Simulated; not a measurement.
# Which axis? Three views of N₂

N₂ (space group P4₂/mnm, No. 136), a = 3.715 Å and c = 4.960 Å. This is the relaxed structure, by LDA.

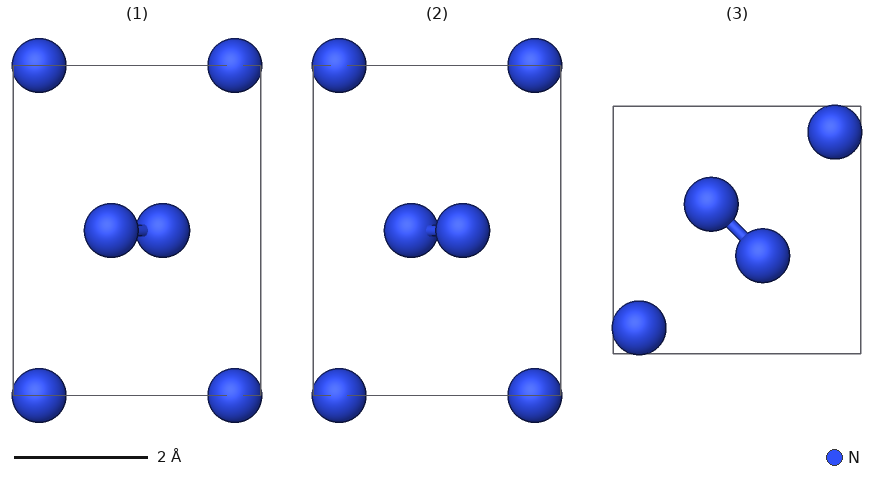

## Read from the plot

1. Which panel looks down c?

## Answers

1. Panel (3). Down c the outline of a tetragonal cell is a square, 3.71 Å on a side. The other two show rectangles of 3.71 by 4.96 Å.

Atoms that lie behind one another merge in such a view: the 6 balls drawn show at 6 places down a, 6 places down b and 4 places down c.

The structure is taken as given: this run doesn't tell whether it is the form that the compound takes at room conditions.

Cost of the run (cell relaxation, LDA, N, 4 atoms, k-mesh 6×6×6, cutoff 420 eV): 9.9 s of wall time on 2 threads of Arm Neoverse V2, shared host.
